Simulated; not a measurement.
# LaAl₄: a superstructure and its bands

LaAl₄ in the orthorhombic space group Imm2, a = 4.375 Å, b = 13.117 Å and c = 11.138 Å. The primitive cell is three times as large as that of a simpler lattice with five atoms a cell, if the small shifts of its atoms are ignored. The map shows how much of each wave vector k of the small cell the states hold. For this picture levels are drawn 160 meV wide (full width at half height); bright means much weight. Taken from an LDA+U calculation by the program (a plane-wave cutoff of 420 eV and 8 × 8 × 8 k-points). Zero is the Fermi level. Labels are those of the small cell's zone, taken as ideal.

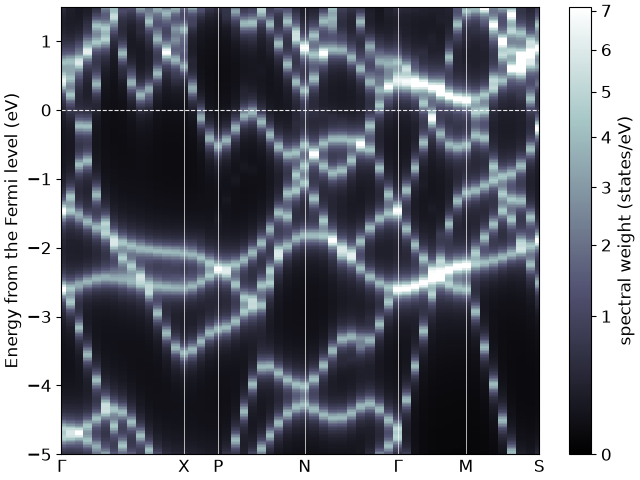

Levels that hold at least 0.8 of a state, those at one energy counted together, carry 90 % of the filled weight down to −5.0 eV, fragments under one half 4 %. So the simple lattice's filled bands show through clearly. Deeper bands aren't counted, and may be mixed less or more.

Spin–orbit coupling is left out. Whether LaAl₄ takes this structure at room conditions isn't tested here.

Cost of the run (SCF, states at listed k-points, bands and DOS, LDA+U, LaAl4, 15 atoms, k-mesh 8×8×8, cutoff 420 eV, dense mesh 12×12×12): 2.5 min of wall time on 4 threads of AMD EPYC 9R14 (Zen 4), shared host.
